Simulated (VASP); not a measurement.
# FeGe: formation energy of interstitial Li, part 5 of 6

How easily does interstitial Li form in FeGe? The host is relaxed first, then a supercell is run with and without the defect. The start is a cell from a database of measured crystal structures.

VASP 6.6.1, plane waves and PAW; the level of theory is named at each step.

So far. Step 6 (Reference Fe): The run ended after 3 ionic steps, 0.059 eV below its first step, once forces and stress met EDIFFG = -0.02. Step 6 (Reference Fe): Energy at zero smearing: -8.92737 eV.

The database entry behind the starting cell differs from later determinations by our own check (about 0.2 % short), so it need not match the best structure at ambient conditions.

**7. Reference Ge**

This step: PBEsol; plane waves and PAW (Ge) (VASP 6.6.1).

System of this step: Ge. Symmetry: Fd-3m, No. 227, cubic system. The conventional cell has a = 5.660 Å, b = 5.660 Å, c = 5.660 Å, α = 90.00°, β = 90.00°, γ = 90.00°. Nearest to Ge lie 4 Ge at 2.45 Å.

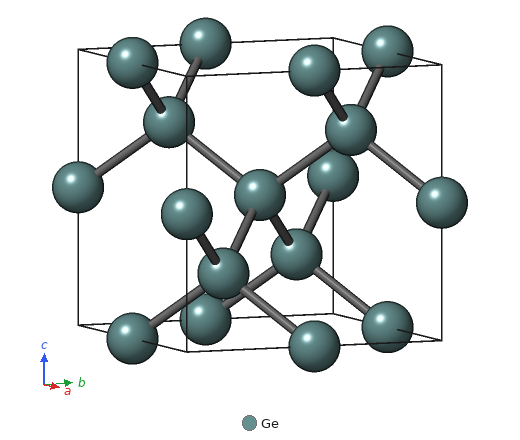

The cell of this step (germanium teal). Some periodic images of atoms are drawn too.

Ge is not exchanged here; its energy serves the host's formation enthalpy.

File INCAR:

```
SYSTEM = Ge
PREC = Normal
ENCUT = 300
EDIFF = 1E-05
NELM = 120
ISMEAR = 0
SIGMA = 0.1
LREAL = Auto
ALGO = Fast
GGA = PS
NBANDS = 10
LORBIT = 11
LWAVE = .FALSE.
LCHARG = .FALSE.
KPAR = 4
LASPH = .TRUE.
IBRION = 2
NSW = 25
ISIF = 3
EDIFFG = -0.02
POTIM = 0.4
```

File POSCAR:

```
Ge
1.0
    0.0000000000      2.8300000000      2.8300000000
    2.8300000000      0.0000000000      2.8300000000
    2.8300000000      2.8300000000      0.0000000000
Ge
2
Direct
    0.0000000000      0.0000000000      0.0000000000
    0.2500000000      0.2500000000      0.2500000000
```

File KPOINTS:

```
Automatic mesh
0
Gamma
8 8 8
0 0 0
```

The projector-augmented-wave data sets are Ge (PBE family, release 64).

Started as:

```console
$ mpirun -np 4 vasp_std
```

Log:

```text
[banner, memory and clock lines left out]
running    4 mpi-ranks, on    1 nodes
 distrk:  each k-point on    1 cores,    4 groups
 distr:  one band on    1 cores,    1 groups

 POSCAR found type information on POSCAR Ge
 POSCAR found :  1 types and       2 ions
 [... a notice as in an earlier step ...]

 [... a notice as in an earlier step ...]

 LDA part: xc-table for (Slater+PW92), standard interpolation
 POSCAR, INCAR and KPOINTS ok, starting setup
 FFT: planning ... GRIDC
 FFT: planning ... GRID_SOFT
 FFT: planning ... GRID
 WAVECAR not read
 entering main loop
       N       E                     dE             d eps       ncg     rms          rms(c)
DAV:   1     0.630124423968E+01    0.63012E+01   -0.25051E+03   588   0.433E+02
DAV:   2    -0.944096948061E+01   -0.15742E+02   -0.15170E+02   786   0.721E+01
DAV:   3    -0.990648874668E+01   -0.46552E+00   -0.46458E+00   738   0.124E+01
DAV:   4    -0.990786820073E+01   -0.13795E-02   -0.13794E-02   708   0.693E-01
DAV:   5    -0.990787001868E+01   -0.18179E-05   -0.18177E-05   682   0.265E-02    0.312E+00
RMM:   6    -0.982329402068E+01    0.84576E-01   -0.21688E-02   580   0.782E-01    0.189E+00
RMM:   7    -0.977891637221E+01    0.44378E-01   -0.54918E-02   580   0.135E+00    0.118E-01
RMM:   8    -0.977956202996E+01   -0.64566E-03   -0.31050E-03   580   0.401E-01    0.321E-02
RMM:   9    -0.977962604719E+01   -0.64017E-04   -0.38877E-04   580   0.139E-01    0.287E-02
RMM:  10    -0.977963286056E+01   -0.68134E-05   -0.48155E-05   554   0.481E-02
   1 F= -.97796329E+01 E0= -.97793332E+01  d E =-.977963E+01
 curvature:   0.00 expect dE= 0.000E+00 dE for cont linesearch  0.000E+00
 trial: gam= 0.00000 g(F)=  0.142E-46 g(S)=  0.120E-01 ort = 0.000E+00 (trialstep = 0.100E+01)
 search vector abs. value=  0.120E-01
 bond charge predicted
       N       E                     dE             d eps       ncg     rms          rms(c)
DAV:   1    -0.978940859813E+01   -0.97826E-02   -0.16409E-01   634   0.187E+00    0.318E-01
RMM:   2    -0.978570861971E+01    0.37000E-02   -0.22915E-03   580   0.325E-01    0.177E-01
RMM:   3    -0.978384960617E+01    0.18590E-02   -0.24570E-03   580   0.268E-01    0.326E-02
RMM:   4    -0.978386091014E+01   -0.11304E-04   -0.13099E-04   580   0.778E-02    0.220E-02
RMM:   5    -0.978386378047E+01   -0.28703E-05   -0.91758E-06   436   0.192E-02
   2 F= -.97838638E+01 E0= -.97835409E+01  d E =-.423092E-02
 trial-energy change:   -0.004231  1 .order   -0.004402   -0.012041    0.003237
 step:   0.7765(harm=  0.7881)  dis= 0.00000  next Energy=    -9.784228 (dE=-0.459E-02)
 bond charge predicted
       N       E                     dE             d eps       ncg     rms          rms(c)
DAV:   1    -0.978449245676E+01   -0.63155E-03   -0.83163E-03   638   0.427E-01    0.711E-02
RMM:   2    -0.978431364769E+01    0.17881E-03   -0.10759E-04   580   0.721E-02    0.396E-02
RMM:   3    -0.978422557898E+01    0.88069E-04   -0.12047E-04   580   0.594E-02    0.731E-03
RMM:   4    -0.978422605092E+01   -0.47194E-06   -0.64433E-06   384   0.172E-02
   3 F= -.97842261E+01 E0= -.97839160E+01  d E =-.459319E-02
 curvature:  -0.39 expect dE=-0.378E-07 dE for cont linesearch -0.378E-07
 trial: gam=-0.00282 g(F)=  0.124E-46 g(S)=  0.962E-07 ort = 0.340E-04 (trialstep = 0.955E+00)
 search vector abs. value=  0.101E-09
 reached required accuracy - stopping structural energy minimisation
```

It took 11 s on 4 MPI ranks of Intel Xeon Platinum 8488C (Sapphire Rapids), shared host; peak memory 0.45 GiB.

OUTCAR, selected parts (step 7):

```text
   k-points           NKPTS =     29   k-points in BZ     NKDIM =     29   number of bands    NBANDS=     10

   ENCUT  =  300.0 eV  22.05 Ry    4.70 a.u.   5.65  5.65  5.65*2*pi/ulx,y,z

   NELECT =       8.0000    total number of electrons

 E-fermi :   3.4535

 k-point     1 :       0.0000    0.0000    0.0000
  band No.  band energies     occupation
      1      -9.1757      2.00000
      2       3.2949      1.97506
      3       3.4616      0.90822
      4       3.4616      0.90822
      5       3.4616      0.90821
      6       5.9692      0.00000
      7       5.9692      0.00000
      8       5.9692      0.00000
      9       9.6186      0.00000
     10      12.6743      0.00000

  Total        0.0012892      0.0012892      0.0012892      0.0000000      0.0000000     -0.0000000
  in kB        0.0446451      0.0446451      0.0446451      0.0000000      0.0000000     -0.0000000
  external PRESSURE =       0.0446451 kB  Pullay stress =       0.0000000 kB

 POSITION                                       TOTAL-FORCE (eV/Angst)
 -----------------------------------------------------------------------------------
      0.00000      0.00000      0.00000         0.000000      0.000000      0.000000
      1.42467      1.42467      1.42467        -0.000000     -0.000000     -0.000000
 -----------------------------------------------------------------------------------
    total drift:                               -0.000000     -0.000000     -0.000000

  FREE ENERGIE OF THE ION-ELECTRON SYSTEM (eV)
  ---------------------------------------------------
  free  energy   TOTEN  =        -9.7842260509 eV

  energy  without entropy=       -9.7836060478  energy(sigma->0) =       -9.78391605

[... 1 part as in an earlier step ...]

[... 15 further parts left out ...]
```

CONTCAR:

```
Ge
   1.00000000000000
    -0.0000000000000000    2.8493384368854806    2.8493384368854806
     2.8493384368854806   -0.0000000000000000    2.8493384368854806
     2.8493384368854806    2.8493384368854806    0.0000000000000000
  Ge
     2
Direct
     0.0000000000000000    0.0000000000000000    0.0000000000000000
     0.2500000000000000    0.2500000000000000    0.2500000000000000
```

Relaxation path:

```
step  energy less that of the first step (eV)  largest force (eV/Å)  pressure (GPa)  volume (Å³)
   1                                   0.0000                0.0000            1.61        45.33
   2                                  -0.0042                0.0000           -0.42        46.54
   3                                  -0.0046                0.0000            0.00        46.27
```

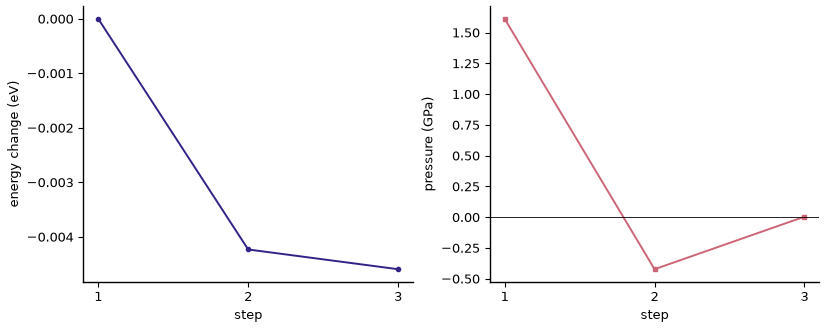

Energy and pressure along the relaxation.

```
conventional cell, symmetrised  before  after  change
                         a (Å)   5.660  5.699  +0.7 %
                         b (Å)   5.660  5.699  +0.7 %
                         c (Å)   5.660  5.699  +0.7 %
              volume (Å³/atom)   22.67  23.13  +2.1 %
```

Final coordinates:

```xyz
2
Lattice="0.0000 2.8493 2.8493 2.8493 0.0000 2.8493 2.8493 2.8493 0.0000" Properties=species:S:1:pos:R:3 pbc="T T T"
Ge    0.0000    0.0000    0.0000
Ge    1.4247    1.4247    1.4247
```

This step gave:

```
electronic cycles       : 19
free energy (TOTEN)     : -9.784 eV
energy at zero smearing : -9.784 eV
Fermi energy            : 3.454 eV
```

The run ended after 3 ionic steps, 0.005 eV below its first step, once forces and stress met EDIFFG = -0.02.

Energy at zero smearing: -9.78392 eV.

**8. The defect cell**

This step: PBEsol, spin-polarised from a ferromagnetic start; plane waves and PAW (Ge, Fe, Li) (VASP 6.6.1).

System of this step: LiFe16Ge16. The cell holds 33 atoms: 16 Ge, 16 Fe and 1 Li. Its edges and angles: a = 7.975 Å, b = 7.975 Å, c = 7.975 Å, α = 109.5°, β = 109.5°, γ = 109.5°. It derives from FeGe. Nearest the centre at fractional (0.250, 0.250, 0.000): Li33 at 0.00 Å, Ge14 at 1.88 Å, Ge12 at 1.88 Å, Ge1 at 1.88 Å, Fe27 at 1.90 Å, Fe29 at 1.90 Å, Fe18 at 1.90 Å, Ge7 at 2.72 Å.

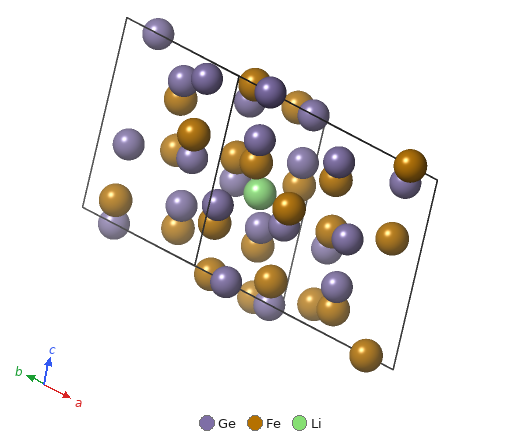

The cell of this step (germanium purple, iron orange, lithium green). Some periodic images of atoms are drawn too.

The host is treated as a metal, since its gap is under 0.3 eV or closed. The run keeps 3 symmetry operations, which cuts the number of k-points but bars distortions that break them. The atoms relax at the host's fixed cell.

File INCAR:

```
SYSTEM = LiFe16Ge16
PREC = Normal
ENCUT = 300
EDIFF = 1E-05
NELM = 120
ISMEAR = 1
SIGMA = 0.2
LREAL = Auto
ALGO = Fast
GGA = PS
NBANDS = 148
ISPIN = 2
MAGMOM = 0 0 0 0 0 0 0 0 0 0 0 0 0 0 0 0 3 3 3 3 3 3 3 3 3 3 3 3 3 3 3 3 0
LASPH = .TRUE.
LMAXMIX = 4
LORBIT = 11
LWAVE = .FALSE.
LCHARG = .TRUE.
KPAR = 4
IBRION = 2
NSW = 50
ISIF = 2
EDIFFG = -0.03
POTIM = 0.4
MAXMIX = 40
ISYM = 2
```

File POSCAR:

```
LiFe16Ge16
1.0
   -4.6046512967      4.6046512967      4.6046512967
    4.6046512967     -4.6046512967      4.6046512967
    4.6046512967      4.6046512967     -4.6046512967
Ge Fe Li
16 16 1
Direct
    0.5000000000      0.4083621000      0.2500000000
    0.0000000000      0.9083621000      0.2500000000
    0.0000000000      0.4083621000      0.7500000000
    0.5000000000      0.9083621000      0.7500000000
    0.4083621000      0.2500000000      0.5000000000
    0.9083621000      0.7500000000      0.5000000000
    0.9083621000      0.2500000000      0.0000000000
    0.4083621000      0.7500000000      0.0000000000
    0.2500000000      0.5000000000      0.4083621000
    0.7500000000      0.0000000000      0.4083621000
    0.7500000000      0.5000000000      0.9083621000
    0.2500000000      0.0000000000      0.9083621000
    0.8416379000      0.8416379000      0.8416379000
    0.3416379000      0.3416379000      0.8416379000
    0.3416379000      0.8416379000      0.3416379000
    0.8416379000      0.3416379000      0.3416379000
    0.5000000000      0.6138707900      0.7500000000
    0.0000000000      0.1138707900      0.7500000000
    0.0000000000      0.6138707900      0.2500000000
    0.5000000000      0.1138707900      0.2500000000
    0.6138707900      0.7500000000      0.5000000000
    0.1138707900      0.2500000000      0.5000000000
    0.1138707900      0.7500000000      0.0000000000
    0.6138707900      0.2500000000      0.0000000000
    0.7500000000      0.5000000000      0.6138707900
    0.2500000000      0.0000000000      0.6138707900
    0.2500000000      0.5000000000      0.1138707900
    0.7500000000      0.0000000000      0.1138707900
    0.1361292100      0.1361292100      0.1361292100
    0.6361292100      0.6361292100      0.1361292100
    0.6361292100      0.1361292100      0.6361292100
    0.1361292100      0.6361292100      0.6361292100
    0.2500000000      0.2500000000      0.0000000000
```

File KPOINTS:

```
Automatic mesh
0
Gamma
4 4 4
0 0 0
```

The projector-augmented-wave data sets are Ge, Fe and Li (PBE family, release 64).

Started as:

```console
$ mpirun -np 4 vasp_std
```

Log:

```text
[banner, memory and clock lines left out]
running    4 mpi-ranks, on    1 nodes
 distrk:  each k-point on    1 cores,    4 groups
 distr:  one band on    1 cores,    1 groups

 POSCAR found type information on POSCAR GeFeLi
 POSCAR found :  3 types and      33 ions
 [... a notice as in an earlier step ...]

 LDA part: xc-table for (Slater+PW92), standard interpolation
 POSCAR, INCAR and KPOINTS ok, starting setup
 FFT: planning ... GRIDC
 FFT: planning ... GRID_SOFT
 FFT: planning ... GRID
 WAVECAR not read
 entering main loop
       N       E                     dE             d eps       ncg     rms          rms(c)
DAV:   1     0.122816891977E+04    0.12282E+04   -0.51422E+04  8288   0.915E+02
DAV:   2    -0.109478764071E+03   -0.13376E+04   -0.12510E+04  8288   0.288E+02
DAV:   3    -0.239629560052E+03   -0.13015E+03   -0.11576E+03  8952   0.103E+02
DAV:   4    -0.246974841665E+03   -0.73453E+01   -0.71129E+01 11136   0.243E+01
DAV:   5    -0.247116549909E+03   -0.14171E+00   -0.14113E+00 10904   0.324E+00    0.592E+01
RMM:   6    -0.350606758919E+03   -0.10349E+03   -0.45568E+02  8320   0.885E+01    0.131E+02
RMM:   7    -0.248391342006E+03    0.10222E+03   -0.15392E+02  8288   0.554E+01    0.473E+01
RMM:   8    -0.230335366790E+03    0.18056E+02   -0.37118E+01  8288   0.260E+01    0.363E+01
RMM:   9    -0.234046732092E+03   -0.37114E+01   -0.10137E+01  8288   0.126E+01    0.441E+01
RMM:  10    -0.224915656648E+03    0.91311E+01   -0.55429E+00  8288   0.110E+01    0.141E+01
RMM:  11    -0.225417769821E+03   -0.50211E+00   -0.13348E+00  8288   0.428E+00    0.171E+01
RMM:  12    -0.224190785166E+03    0.12270E+01   -0.77372E-01  8288   0.377E+00    0.622E+00
RMM:  13    -0.224383147660E+03   -0.19236E+00   -0.38716E-01  8288   0.239E+00    0.826E+00
RMM:  14    -0.224220476420E+03    0.16267E+00   -0.25259E-01  8288   0.198E+00    0.519E+00
RMM:  15    -0.224105942787E+03    0.11453E+00   -0.14815E-01  8288   0.122E+00    0.157E+00
RMM:  16    -0.224144861753E+03   -0.38919E-01   -0.64096E-02  8288   0.838E-01    0.328E+00
RMM:  17    -0.224107595784E+03    0.37266E-01   -0.34469E-02  8288   0.732E-01    0.114E+00
RMM:  18    -0.224108642958E+03   -0.10472E-02   -0.83529E-03  8498   0.235E-01    0.749E-01
RMM:  19    -0.224109063924E+03   -0.42097E-03   -0.35465E-03  8309   0.143E-01    0.376E-01
RMM:  20    -0.224109612633E+03   -0.54871E-03   -0.15876E-03  8372   0.924E-02    0.221E-01
RMM:  21    -0.224109815467E+03   -0.20283E-03   -0.66168E-04  8632   0.553E-02    0.137E-01
RMM:  22    -0.224109881591E+03   -0.66124E-04   -0.28682E-04  8364   0.355E-02    0.689E-02
RMM:  23    -0.224109886314E+03   -0.47230E-05   -0.12182E-04  7929   0.221E-02    0.235E-02
RMM:  24    -0.224109888871E+03   -0.25568E-05   -0.22017E-05  6037   0.133E-02
   1 F= -.22410989E+03 E0= -.22411824E+03  d E =-.224110E+03  mag=    15.2458
 curvature:   0.00 expect dE= 0.000E+00 dE for cont linesearch  0.000E+00
 trial: gam= 0.00000 g(F)=  0.343E+01 g(S)=  0.000E+00 ort = 0.000E+00 (trialstep = 0.100E+01)
 search vector abs. value=  0.343E+01
 bond charge predicted
       N       E                     dE             d eps       ncg     rms          rms(c)
DAV:   1    -0.225716802653E+03   -0.16069E+01   -0.16412E+02  8452   0.289E+01    0.688E+00
RMM:   2    -0.225976368979E+03   -0.25957E+00   -0.46726E+00  8288   0.861E+00    0.411E+00
RMM:   3    -0.226021409160E+03   -0.45040E-01   -0.10711E+00  8288   0.329E+00    0.179E+00
RMM:   4    -0.226040101588E+03   -0.18692E-01   -0.27565E-01  8300   0.174E+00    0.141E+00
RMM:   5    -0.226040693603E+03   -0.59202E-03   -0.77165E-02  8530   0.954E-01    0.653E-01
RMM:   6    -0.226039482451E+03    0.12112E-02   -0.22493E-02  8919   0.435E-01    0.388E-01
RMM:   7    -0.226038677958E+03    0.80449E-03   -0.45985E-03  8366   0.205E-01    0.312E-01
RMM:   8    -0.226038400232E+03    0.27773E-03   -0.15653E-03  8304   0.132E-01    0.164E-01
RMM:   9    -0.226038334670E+03    0.65563E-04   -0.77417E-04  8279   0.618E-02    0.108E-01
RMM:  10    -0.226038307841E+03    0.26829E-04   -0.12099E-04  8240   0.372E-02    0.486E-02
RMM:  11    -0.226038307135E+03    0.70578E-06   -0.56601E-05  7271   0.180E-02
   2 F= -.22603831E+03 E0= -.22604630E+03  d E =-.192842E+01  mag=    15.2313
[... from here on, the cycles between the ionic steps are left out ...]
   3 F= -.22610716E+03 E0= -.22611535E+03  d E =-.199727E+01  mag=    15.2090
   4 F= -.22634690E+03 E0= -.22635561E+03  d E =-.239733E+00  mag=    15.2281
   5 F= -.22641365E+03 E0= -.22642307E+03  d E =-.306487E+00  mag=    15.2421
   6 F= -.22653010E+03 E0= -.22653974E+03  d E =-.116451E+00  mag=    15.2546
   7 F= -.22658053E+03 E0= -.22659038E+03  d E =-.166877E+00  mag=    15.2698
   8 F= -.22663334E+03 E0= -.22664281E+03  d E =-.528153E-01  mag=    15.2899
   9 F= -.22663902E+03 E0= -.22664827E+03  d E =-.584983E-01  mag=    15.3004
  10 F= -.22666726E+03 E0= -.22667651E+03  d E =-.282355E-01  mag=    15.3066
  11 F= -.22667851E+03 E0= -.22668779E+03  d E =-.394838E-01  mag=    15.3108
  12 F= -.22670078E+03 E0= -.22671000E+03  d E =-.222729E-01  mag=    15.3117
  13 F= -.22670353E+03 E0= -.22671268E+03  d E =-.250203E-01  mag=    15.3125
  14 F= -.22672137E+03 E0= -.22673056E+03  d E =-.178381E-01  mag=    15.3139
  15 F= -.22672582E+03 E0= -.22673503E+03  d E =-.222877E-01  mag=    15.3154
  16 F= -.22673783E+03 E0= -.22674697E+03  d E =-.120110E-01  mag=    15.2965
  17 F= -.22673794E+03 E0= -.22674708E+03  d E =-.121284E-01  mag=    15.2949
  18 F= -.22674445E+03 E0= -.22675370E+03  d E =-.650597E-02  mag=    15.2942
  19 F= -.22674456E+03 E0= -.22675379E+03  d E =-.661088E-02  mag=    15.2944
  20 F= -.22674757E+03 E0= -.22675702E+03  d E =-.301266E-02  mag=    15.3037
  21 F= -.22674765E+03 E0= -.22675714E+03  d E =-.309292E-02  mag=    15.3047
  22 F= -.22674862E+03 E0= -.22675810E+03  d E =-.971508E-03  mag=    15.3055
 trial-energy change:   -0.000972  1 .order   -0.000945   -0.002207    0.000317
 step:   2.1633(harm=  2.1633)  dis= 0.00459  next Energy=  -226.748614 (dE=-0.965E-03)
 bond charge predicted
       N       E                     dE             d eps       ncg     rms          rms(c)
DAV:   1    -0.226748621085E+03   -0.35049E-05   -0.36746E-03  9032   0.137E-01    0.259E-02
RMM:   2    -0.226748626409E+03   -0.53231E-05   -0.69387E-05  8072   0.312E-02
  23 F= -.22674863E+03 E0= -.22675812E+03  d E =-.977849E-03  mag=    15.3055
 curvature:  -1.75 expect dE=-0.734E-03 dE for cont linesearch -0.355E-05
 trial: gam= 0.47003 g(F)=  0.420E-03 g(S)=  0.000E+00 ort = 0.541E-04 (trialstep = 0.241E+01)
 search vector abs. value=  0.789E-03
 reached required accuracy - stopping structural energy minimisation
```

Elapsed: 40 min, on 4 MPI ranks; peak memory 2.4 GiB.

(Continued in part 6 of 6.)

[Lines on the potential files, build, host, timing and source positions are cut from VASP's logs without a mark.]

[Logs are printed without paths, hosts, clocks, repeated set-up lines and the standing remarks that a program may print on its own settings, such as how far it seeks lower states.]

[Hosts, paths, dates, database ids (printed as entryN), source tags and the programs' standing remarks are cut or masked in the printed files.]

[Runs that stopped without an error message from VASP are left out.]

[In band tables of VASP the shares of atoms and orbitals are scaled to a sum of 1 inside the atoms' spheres.]
